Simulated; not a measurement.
## Ti2Ga3: unfolded bands

How much of the parent's band structure survives the superstructure in Ti2Ga3?

Method: DFT, r2SCAN, plane-wave PAW, default files, scalar-relativistic.

### Step 1. The starting structure

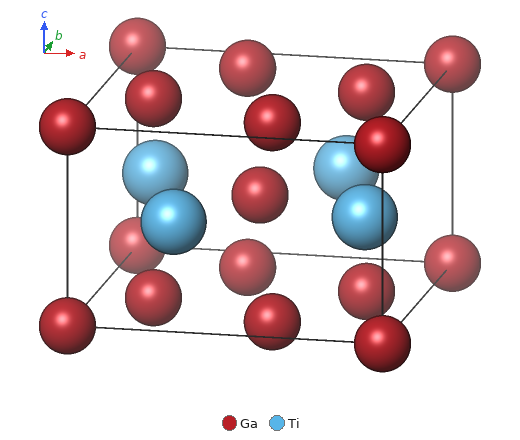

The cell as given, slightly off an axis (gallium red, titanium blue). Some periodic images of atoms are drawn too.

### Step 2. Effective bands

The supercell folds the bands of 10 small cells together. Projecting each state on the small cell's wave vectors undoes that and gives the initial-state part of what angle-resolved photoemission maps, without matrix elements.

input.yaml

```yaml
crystal:
  lattice:
    - [6.284, 0.0, 0.0]
    - [0.0, 6.284, 0.0]
    - [0.0, 0.0, 4.01]
  atoms:
    - { symbol: Ga, position: [0.391, 0.814, 0.0] }
    - { symbol: Ga, position: [0.814, 0.609, 0.0] }
    - { symbol: Ga, position: [0.609, 0.186, 0.0] }
    - { symbol: Ga, position: [0.186, 0.391, 0.0] }
    - { symbol: Ga, position: [0.5, 0.5, 0.5] }
    - { symbol: Ga, position: [0.0, 0.0, 0.0] }
    - { symbol: Ti, position: [0.125, 0.691, 0.5] }
    - { symbol: Ti, position: [0.691, 0.875, 0.5] }
    - { symbol: Ti, position: [0.875, 0.309, 0.5] }
    - { symbol: Ti, position: [0.309, 0.125, 0.5] }
kpoints:
  mp_grid: { grid: [6, 6, 8] }
  band_path:
    path:
      - [[0.0, 0.0, 0.0], [0.0, 0.5, 0.0], [0.5, 0.5, 0.0], [0.0, 0.0, 0.0], [0.0, 0.0, 0.5], [0.0, 0.5, 0.5], [0.5, 0.5, 0.5], [0.0, 0.0, 0.5]]
      - [[0.0, 0.5, 0.0], [0.0, 0.5, 0.5]]
      - [[0.5, 0.5, 0.0], [0.5, 0.5, 0.5]]
    npoints: 5
scf:
  occupations: { method: fermi_dirac, width: 0.05 }
  n_extra_bands: 13
hamiltonian:
  xc: r2scan
  pseudopotentials: { kind: paw }
output:
  forces: true
  stress: true
  dos:
    projected: true
    de: 0.05
    e_range: [-30, 12]
    nscf_kmesh: { grid: [8, 8, 12] }
  fatbands: true
  eigenstates:
    kpoints:
      - [0.0, 0.0, 0.0]
      - [-0.04154242, 0.12462725, 0.0]
      - [-0.08308483, 0.2492545, 0.0]
      - [-0.12462725, 0.37388175, 0.0]
      - [-0.16616967, 0.498509, 0.0]
      - [-0.20771208, -0.37686375, 0.0]
      # [... 46 more points ...]
      - [-0.249254, -0.421388, 0.0]
      - [-0.3738815, -0.4629305, 0.0]
    e_range: [-9.0, 4.0]
    unfold: { supercell_matrix: [[-2, 2, 1], [1, -1, 2], [1, 1, -1]] }
```

Command:

```bash
dft run input.yaml --threads 4 --pin off --max-ram 10240MiB --backend cpu --events-out ev --progress --plain --runs-dir out
```

Numbers of over 12 decimals in the logs are rounded to 6 here.

The log of the run:

```text
scf.n_extra_bands = 13 over 63 filled bands (N_el = 126.0): the run solves 76 bands
Engine: dft, x86_64-unknown-linux-gnu
Pseudopotentials: kind: paw
Pseudopotential: Ga, paw, valence charge 13, recommended cutoff 500 eV (meta_gga), Ga.paw
Pseudopotential: Ti, paw, valence charge 12, recommended cutoff 500 eV (meta_gga), Ti.paw
Functional definition: r2SCAN
  parameter k0 = 0.174
  parameter k1 = 0.065
  parameter a1 = 4.9479
  exchange = r2scan_x(k0 = k0, k1 = k1, a1 = a1)
  correlation = r2scan_c
Crystal: 10 atoms, lattice volume = 158.350 Å³
Basis set: ecut = 500 eV, 4059 PW (Γ), exchange–correlation on 192×192×120 points (64 copies of the dense FFT grid, shifted against one another)
Bands: 76, of which v1, the nominal top of the filled ones, is band 63 counted from 1 (62 counted from 0)
Symmetry: 8 space group operations
Space group: P4/m (ITA 83), of the structure as read, at distance tolerance 5.4e-5 Å
k-points: 55 of 288
Non-local potential: Ga, projectors of the file, l = 0: 2, l = 1: 2, l = 2: 3, l = 3: 1
Non-local potential: Ti, projectors of the file, l = 0: 3, l = 1: 2, l = 2: 3, l = 3: 1
PAW form: soft (Blöchl's): semilocal exchange-correlation on the pseudo side does not see the compensation charge
PAW frozen core: Ga, regenerated for the run's functional (the file was generated under x = pbe(κ = 0.804, μ = 0.219515), c = pbe(β = 0.066725))
PAW frozen core: Ti, regenerated for the run's functional (the file was generated under x = pbe(κ = 0.804, μ = 0.219515), c = pbe(β = 0.066725))
PAW one-centre angular grid: Ga, 590 points (default); XC on 160 Gauss nodes
PAW one-centre angular grid: Ti, 590 points (default); XC on 160 Gauss nodes
Initial density: superposition of atomic densities (neutral atoms: chi_scale 0, normalization atom), corrected by the library's trained network
Initial wavefunctions: pseudopotential atomic-orbital guess
Functional: x = r2scan, c = r2scan; τ floored in thin density (d = 2e-4 eV/Å³)
SCF iter   1: F=—  HF=-32764.109333 eV  |F-HF|=—  |Δ(HF+E_count)|=         —  Δρ=1.66e-2  dr2=5.09e-1  dr2_τ=5.76e-2  ethr=1.77e-3  ⟨swp⟩=5.9  Hψ=16772  notcnv=0  defer=13
preconditioner: auto → Kerker (q_TF=auto, 2.626 Å⁻¹)  [metal: Δε(μ)=0.012 eV  Ē_g=13.129 eV  σ=0.050 eV  W_gap=0.06  n_scr=46 (ndim 8)  ℏωp=28.6 eV  f_vac=0.000  D(μ)=5.72/eV (n_scr^D=46)]
SCF iter   2: F=—  HF=-32764.178727 eV  |F-HF|=—  |Δ(HF+E_count)|=   6.94e-2  Δρ=4.06e-3  dr2=1.41e-2  dr2_τ=7.16e-3  ethr=4.04e-4  ⟨swp⟩=3.0  Hψ=9074  notcnv=0  defer=139
SCF iter   3: F=—  HF=-32764.180563 eV  |F-HF|=—  |Δ(HF+E_count)|=   1.84e-3  Δρ=3.09e-3  dr2=8.40e-3  dr2_τ=4.33e-4  ethr=1.12e-5  ⟨swp⟩=2.0  Hψ=7202  notcnv=0  defer=139
SCF iter   4: F=—  HF=-32764.183086 eV  |F-HF|=—  |Δ(HF+E_count)|=   2.52e-3  Δρ=7.29e-4  dr2=9.29e-4  dr2_τ=5.83e-5  ethr=6.67e-6  ⟨swp⟩=2.0  Hψ=7202  notcnv=0  defer=139
SCF iter   5: F=—  HF=-32764.182822 eV  |F-HF|=—  |Δ(HF+E_count)|=   2.64e-4  Δρ=3.14e-4  dr2=2.60e-4  dr2_τ=3.31e-6  ethr=7.37e-7  ⟨swp⟩=2.0  Hψ=6642  notcnv=0  defer=139
SCF iter   6: F=—  HF=-32764.182883 eV  |F-HF|=—  |Δ(HF+E_count)|=   6.12e-5  Δρ=7.45e-5  dr2=2.36e-5  dr2_τ=4.50e-7  ethr=2.07e-7  ⟨swp⟩=3.0  Hψ=6939  notcnv=0  defer=139
SCF iter   7: F=—  HF=-32764.182890 eV  |F-HF|=—  |Δ(HF+E_count)|=   7.30e-6  Δρ=2.81e-5  dr2=2.66e-6  dr2_τ=4.59e-8  ethr=1.88e-8  ⟨swp⟩=2.0  Hψ=5057  notcnv=0  defer=139
SCF iter   8: F=—  HF=-32764.182891 eV  |F-HF|=—  |Δ(HF+E_count)|=   6.66e-7  Δρ=1.98e-5  dr2=6.25e-7  dr2_τ=1.12e-8  ethr=2.11e-9  ⟨swp⟩=2.0  Hψ=6654  notcnv=0  defer=139
SCF iter   9: F=-32764.182891 eV  HF=-32764.182891 eV  |F-HF|=7.64e-10  |Δ(HF+E_count)|=   4.21e-7  Δρ=6.83e-6  dr2=7.30e-8  dr2_τ=2.90e-9  ethr=7.94e-11  ⟨swp⟩=8.4  Hψ=19300  notcnv=0
SCF 1 converged in 9 iterations: F = -32764.182891 eV  dr2 = 7.30e-8
  greatest PAW one-centre occupation: 1.001 electrons in one spin orbital (limit 2), on the Ti atom at site 9 (counted from 0), in its partial waves of l = 1
NSCF: frozen V_eff on 48 k-points
NSCF: frozen V_eff on 126 k-points
[...]
SCF converged after 9 iterations
Free energy (F): -32764.182891 eV
Harris-Foulkes:  -32764.182891 eV  (|F-HF|=7.64e-10)
Internal energy: -32764.137705 eV  (E = F + TS)
E sigma→0 (E₀):  -32764.160298 eV
Entropy (-TS):   -0.045185 eV (-4.519 meV/atom)
Fermi energy:    13.098603 eV
--- Per-component energies (eV) ---
  E_band       = -685.484846
  E_kinetic    = 1788.034868
  E_local      = -13051.767715  (includes V_loc(G=0)·N_el)
  E_nonlocal   = 2581.375655
  E_hartree    = 6044.126591
  E_xc         = -752.873011
  E_vxc        = -899.924939  (∫ρ·V_xc dr)
  E_paw        = -16237.789922  (= ΣΔE_a)
  E_vpaw       = -3248.299973  (= ΣTr[D̂ρ^β])
  E_aug_tail   = 0.000145  (compensation charges beyond the density's cutoff)
  E_vtau       = 56.848403  (kinetic-family band-sum trace: ∫τ·v_τ [+ j·A + Jᵃ·Aᵃ] dr)
  E_ewald      = -13130.312069
  E_core_change = -4.932248  (= ΣΔE_core)
  E_smearing   = -0.045185  (= −TS)
  E_closure    = 0.000000  (closes the sum)
  Σ components = -32764.182891   (vs F -32764.182891, Δ=0.00e0)
--- Forces (eV/Å), atoms counted from 1 ---
  atom   1  Ga     0.13806976     0.14655102     0.00000000
  atom   2  Ga     0.14655102    -0.13806976     0.00000000
  atom   3  Ga    -0.13806976    -0.14655102     0.00000000
  atom   4  Ga    -0.14655102     0.13806976     0.00000000
  atom   5  Ga     0.00000000    -0.00000000     0.00000000
  atom   6  Ga    -0.00000000     0.00000000     0.00000000
  atom   7  Ti     0.10084686     0.23570093     0.00000000
  atom   8  Ti     0.23570093    -0.10084686     0.00000000
  atom   9  Ti    -0.10084686    -0.23570093     0.00000000
  atom  10  Ti    -0.23570093     0.10084686     0.00000000
  max |Σ_I F_I| component: 5.55e-17 eV/Å
--- Stress (GPa, compression-positive) ---
       -2.554988       0.000000       0.000000
       -0.000000      -2.554988       0.000000
        0.000000       0.000000      -2.595278
  P = ⅓ Tr σ = -2.5684 GPa (-25.684 kbar)
--- Band table (eV; the first three rows and the last of 55) ---
  k-point 0: bands = [... 59 lower, 12.4264, 12.4264, 12.5975, 12.5975, 12.7257, 14.0521, 14.3422, 14.3824, ... 9 higher]
  k-point 1: bands = [... 59 lower, 11.8989, 12.7411, 12.7467, 12.8955, 12.8955, 13.5050, 14.4509, 14.4950, ... 9 higher]
  k-point 2: bands = [... 59 lower, 11.3402, 12.5584, 12.7630, 13.0595, 13.0595, 13.4487, 14.2962, 14.5946, ... 9 higher]
  k-point 54: bands = [... 59 lower, 12.2627, 12.2627, 12.3881, 12.5231, 12.5231, 12.5892, 14.3831, 14.3831, ... 9 higher]
```

Elapsed: 50 s, on 4 threads of AMD EPYC 9R14 (Zen 4), shared host; peak memory 1.6 GiB.

In the SCF lines HF is the Harris–Foulkes energy and dr2 the Hartree energy of the density residual, in eV; the loop may stop once dr2 is under the threshold and the program's other checks hold. Hψ counts applications of the Hamiltonian.

Numbers from this step:

```
free energy                                    : -32764.1829 eV
energy at zero smearing                        : -32764.1603 eV
smearing term TS                               : 0.04519 eV
Fermi energy                                   : 13.10 eV
symmetry operations                            : 8
pressure                                       : -2.568 GPa
zero of energy                                 : Fermi level
share of occupied states in no projected shell : 0.0031 of the occupied states in the window
DOS at the Fermi level                         : 5.963 states/eV/cell
```

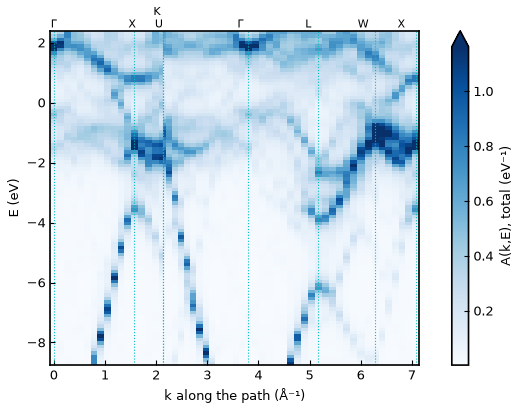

A(k,E), total over k along the path and E. Zero: Fermi level.

The electronic bands at the labelled points (eV, zero at the Fermi level; # counts the bands kept):

| point | #15 | #16 | #17 | #18 | #19 | #20 | #21 | #22 |
| --- | --- | --- | --- | --- | --- | --- | --- | --- |
| Γ | -0.67 | -0.50 | -0.50 | -0.37 | 0.96 | 1.25 | 1.29 | 1.29 |
| X | -0.87 | -0.71 | -0.64 | 0.27 | 0.43 | 0.76 | 1.36 | 1.48 |
| M | -1.18 | -1.00 | -0.73 | -0.73 | 0.80 | 0.80 | 1.58 | 1.69 |
| Γ | -0.67 | -0.50 | -0.50 | -0.37 | 0.96 | 1.25 | 1.29 | 1.29 |
| Z | -1.41 | -0.37 | -0.17 | -0.17 | 0.83 | 1.65 | 1.65 | 1.69 |
| R | -0.69 | 0.30 | 0.35 | 0.43 | 0.74 | 1.09 | 1.20 | 1.43 |
| A | -0.83 | -0.71 | -0.57 | -0.57 | -0.51 | 1.29 | 1.29 | 1.42 |
| Z | -1.41 | -0.37 | -0.17 | -0.17 | 0.83 | 1.65 | 1.65 | 1.69 |
| jump to X | -0.87 | -0.71 | -0.64 | 0.27 | 0.43 | 0.76 | 1.36 | 1.48 |
| R | -0.69 | 0.30 | 0.35 | 0.43 | 0.74 | 1.09 | 1.20 | 1.43 |
| jump to M | -1.18 | -1.00 | -0.73 | -0.73 | 0.80 | 0.80 | 1.58 | 1.69 |
| A | -0.83 | -0.71 | -0.57 | -0.57 | -0.51 | 1.29 | 1.29 | 1.42 |

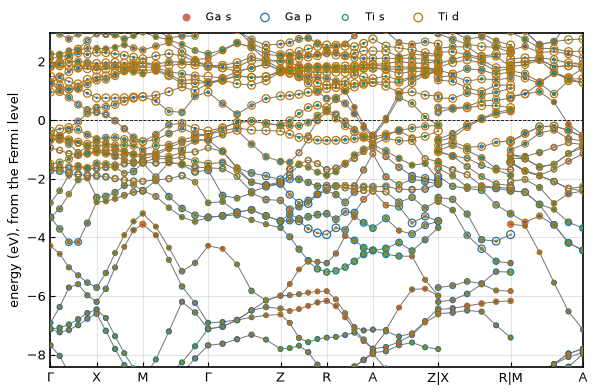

Electronic bands along the path; dots are coloured as in the legend, and their area grows with the weight.

Peaks of A(k,E) at the labelled points: for each region the eleven nearest the zero at most, each over 6 % of that point's highest, and the highest may be left out; weight and spread sum the levels within three half widths or 0.3 eV, so near peaks share levels. Peaks of the spectral function:

| point | weight on | E (eV) | A (1/eV) | weight near the peak | rms spread of levels (eV) |
| --- | --- | --- | --- | --- | --- |
| Γ | total | -1.5 | 0.344 | 0.243 | 0.189 |
| Γ | total | -0.38 | 0.483 | 0.336 | 0.158 |
| Γ | total | 1.86 | 1.349 | 1.008 | 0.201 |
| X | total | -3.54 | 0.747 | 0.488 | 0.106 |
| X | total | -2.4 | 0.356 | 0.187 | 0.123 |
| X | total | -1.42 | 1.458 | 1.175 | 0.173 |
| X | total | 0.8 | 0.895 | 0.537 | 0 |
| X | total | 1.92 | 0.343 | 0.285 | 0.244 |
| U | total | -5.1 | 0.325 | 0.232 | 0.188 |
| U | total | -3.46 | 0.098 | 0.058 | 0.282 |
| U | total | -1.84 | 1.161 | 1.217 | 0.271 |
| U | total | -1.42 | 1.015 | 1.272 | 0.289 |
| U | total | -0.08 | 0.468 | 0.303 | 0.151 |
| U | total | 1.04 | 0.551 | 0.496 | 0.227 |
| U | total | 2.14 | 0.529 | 0.474 | 0.236 |
| K | total | -4.62 | 0.081 | 0.07 | 0.219 |
| K | total | -4.22 | 0.085 | 0.07 | 0.219 |
| K | total | -1.72 | 1.056 | 0.978 | 0.239 |
| K | total | -1.02 | 1.003 | 0.948 | 0.26 |
| K | total | 0.62 | 0.179 | 0.072 | 0.075 |
| K | total | 1.8 | 0.697 | 0.652 | 0.24 |
| K | total | 2.26 | 0.638 | 0.883 | 0.362 |
| L | total | -4.86 | 0.095 | 0.034 | 0.152 |
| L | total | -3.9 | 0.786 | 0.469 | 0 |
| L | total | -3.2 | 0.305 | 0.122 | 0 |
| L | total | -2.34 | 0.826 | 0.675 | 0.21 |
| L | total | -1.92 | 0.466 | 0.698 | 0.227 |
| L | total | -0.7 | 0.099 | 0.034 | 0 |
| L | total | 0.4 | 0.255 | 0.214 | 0.189 |
| L | total | 0.74 | 0.273 | 0.333 | 0.348 |
| L | total | 1.22 | 0.33 | 0.594 | 0.391 |
| L | total | 1.78 | 0.694 | 0.799 | 0.37 |
| L | total | 2.32 | 0.6 | 0.674 | 0.291 |
| W | total | -8.5 | 0.118 | 0.089 | 0.153 |
| W | total | -3.12 | 0.104 | 0.058 | 0.149 |
| W | total | -0.9 | 1.501 | 1.61 | 0.272 |
| W | total | 0.02 | 0.358 | 0.203 | 0.184 |
| W | total | 1.52 | 0.798 | 0.816 | 0.29 |
| W | total | 1.98 | 0.507 | 0.588 | 0.269 |

The DOS has structure finer than the step of the table below, so its rows give means over 2 eV, whole bins alone (the curve runs from -16.9 to 2.08 eV). Peaks (eV: height): total -15.0: 159; Ti 3d -0.7: 6.95, 0.9: 6.51, 1.5: 10.4, 1.8: 11.6; Ga 4p -2.0: 4.15; Ga 4s -7.2: 1.26, -6.4: 1.45, -5.9: 1.26, -5.0: 0.911; Ti 4s -10.4: 0.311, -9.2: 0.277, -4.0: 0.313, 1.8: 0.323.

* holds the states left over by the projection beside any projected weight of its own. Table of DOS by E, zero at the Fermi level; means over each step; values in states/eV/cell:

| E (eV) | total | Ti 3d | Ga 4p | Ga 4s | Ti 4s | Ti 4p* | Ga 3d |
| --- | --- | --- | --- | --- | --- | --- | --- |
| -14 | 4.86 | 0.00411 | 0.00489 | 0.00313 | 4.8e-4 | 3.6e-4 | 4.85 |
| -12 | 0.0417 | 2.1e-4 | 0.00261 | 0.0215 | 0.0171 | 2.3e-4 | 0 |
| -10 | 1.17 | 0.0201 | 0.295 | 0.591 | 0.246 | 0.0146 | 0.00452 |
| -8 | 1.94 | 0.129 | 0.667 | 0.925 | 0.183 | 0.0282 | 0.0124 |
| -6 | 2.08 | 0.315 | 0.682 | 0.959 | 0.0857 | 0.0249 | 0.0165 |
| -4 | 2.66 | 0.525 | 1.41 | 0.443 | 0.234 | 0.0363 | 0.0134 |
| -2 | 5.96 | 2.58 | 2.78 | 0.280 | 0.178 | 0.108 | 0.0273 |
| 0 | 5.64 | 4.29 | 0.960 | 0.164 | 0.0938 | 0.107 | 0.0227 |

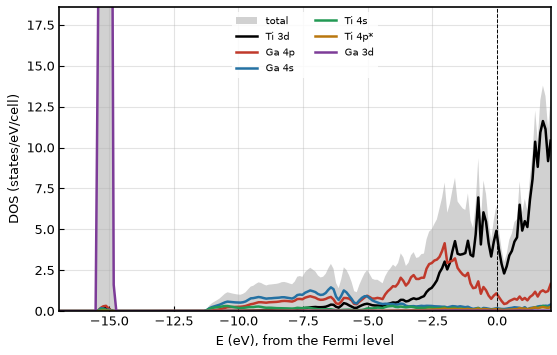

DOS against E. The peaks of deep states run off the scale.

Sums over each group's atoms; a table of it gives point samples, which can step over narrow peaks. The DOS of the group by E, zero at the Fermi level; 7 of 11 lines; values in states/eV:

| E (eV) | Ti7: Ti 3d | Ga1: Ga 4p | Ga1: Ga 4s | Ga6: Ga 4p | Ga5: Ga 4p | Ti7: Ti 4s | Ga5: Ga 4s |
| --- | --- | --- | --- | --- | --- | --- | --- |
| -12 | 0 | 0 | 0 | 0 | 0 | 0 | 0 |
| -10 | 0.0140 | 0.173 | 0.353 | 0.0307 | 0.0597 | 0.205 | 0.124 |
| -8 | 0.108 | 0.426 | 0.516 | 0.0926 | 0.0893 | 0.161 | 0.0994 |
| -6 | 0.344 | 0.362 | 0.769 | 0.121 | 0.132 | 0.0646 | 0.101 |
| -4 | 0.513 | 0.977 | 0.279 | 0.259 | 0.261 | 0.287 | 0.0773 |
| -2 | 2.80 | 2.57 | 0.185 | 0.592 | 0.402 | 0.195 | 0.0468 |
| 0 | 4.11 | 0.547 | 0.0860 | 0.156 | 0.208 | 0.102 | 0.0428 |

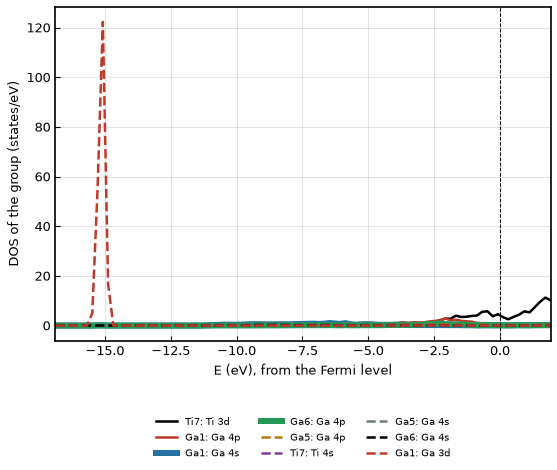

DOS of the group, plotted against E.

Simulated valence spectra by photon energy, shown to 13 eV, since a deeper line would dwarf them at some energies; the 100 % can be that line's tail at the edge; this run's widths, added to any smearing of the DOS itself: Gaussian 0.2 eV, Lorentzian 0.1 eV plus 0.03 an eV of depth. The intensity by binding energy, zero at the Fermi level; values in % of the maximum within 13 eV:

| binding energy (eV) | 21.2 eV | 40.8 eV | 100 eV | 1486.7 eV | 9251.7 eV |
| --- | --- | --- | --- | --- | --- |
| 0 | 44.4 | 45.1 | 45.3 | 29.1 | 11.9 |
| 2 | 68.9 | 54.8 | 55.4 | 90.9 | 45.2 |
| 4 | 19.0 | 12.1 | 13.6 | 59.8 | 50.0 |
| 6 | 10.5 | 8.52 | 11.3 | 72.0 | 85.0 |
| 8 | 6.36 | 4.15 | 7.60 | 67.9 | 75.6 |
| 10 | 2.52 | 1.96 | 7.20 | 55.3 | 50.9 |
| 12 | - | 1.32 | 13.5 | 50.7 | 5.43 |

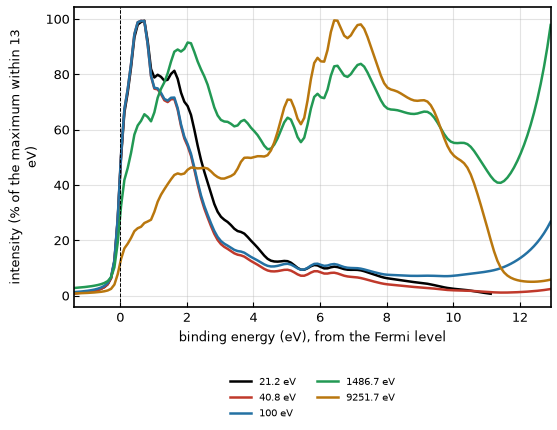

Intensity against binding energy.

Maxima picked by a test of local sharpness, so broad peaks and shoulders can be missing; peaks within 0.45 eV of a curve's cut are left out. Valence peaks, by row:

| photon energy (eV) | binding energy (eV) | height (% of the maximum within 13 eV) | main shell | its share (%) |
| --- | --- | --- | --- | --- |
| 21.2 | 6.45 | 10.51 | Ti 3d | 53.76 |
| 21.2 | 5.85 | 11.14 | Ti 3d | 58.32 |
| 21.2 | 1.6 | 81.48 | Ti 3d | 78.15 |
| 21.2 | 1.15 | 79.99 | Ti 3d | 83.47 |
| 21.2 | 0.7 | 100 | Ti 3d | 90.51 |
| 40.8 | 15.15 | 121.7 | Ga 3d | 98.58 |
| 40.8 | 5.85 | 8.921 | Ti 3d | 79.5 |
| 40.8 | 5 | 9.415 | Ti 3d | 82.34 |
| 40.8 | 1.6 | 71.5 | Ti 3d | 97.25 |
| 40.8 | 0.7 | 100 | Ti 3d | 98.84 |
| 100 | 15.15 | 1402 | Ga 3d | 99.87 |
| 100 | 6.4 | 11.46 | Ti 3d | 53.86 |
| 100 | 5.9 | 11.63 | Ti 3d | 60.08 |
| 100 | 5 | 11.57 | Ti 3d | 66.17 |
| 100 | 1.6 | 72.04 | Ti 3d | 95.3 |
| 100 | 0.7 | 100 | Ti 3d | 97.58 |
| 1487 | 15.15 | 5083 | Ga 3d | 99.88 |
| 1487 | 9.15 | 66.58 | Ga 4s | 59.59 |
| 1487 | 7.2 | 83.88 | Ga 4s | 68.23 |
| 1487 | 6.5 | 83.4 | Ga 4s | 71.13 |
| 1487 | 5.9 | 73.11 | Ga 4s | 69.82 |
| 1487 | 5.05 | 64.49 | Ga 4s | 62.8 |
| 1487 | 3.7 | 63.65 | Ga 4p | 44.76 |
| 1487 | 2.05 | 91.93 | Ga 4p | 60.06 |
| 1487 | 1.7 | 89.13 | Ga 4p | 54.19 |
| 1487 | 0.75 | 65.92 | Ga 4p | 38.2 |
| 9252 | 15.15 | 224.9 | Ga 3d | 97.31 |
| 9252 | 7.2 | 98.23 | Ga 4s | 91.29 |
| 9252 | 6.45 | 100 | Ga 4s | 93.2 |
| 9252 | 5.9 | 86.04 | Ga 4s | 92.96 |
| 9252 | 5.05 | 71.25 | Ga 4s | 89.06 |
| 9252 | 1.7 | 44.22 | Ga 4s | 52.62 |

(Continued in part 2 of 2.)

[Logs are printed without paths, hosts, clocks, repeated set-up lines and the standing remarks that a program may print on its own settings, such as how far it seeks lower states.]

[Hosts, paths, dates, database ids (printed as entryN), source tags and the programs' standing remarks are cut or masked in the printed files.]

[Maps of the electrostatic potential energy from the program leave out the sawtooth potential of an applied field or a dipole correction, so their vacuum need not be flat; work functions include it.]
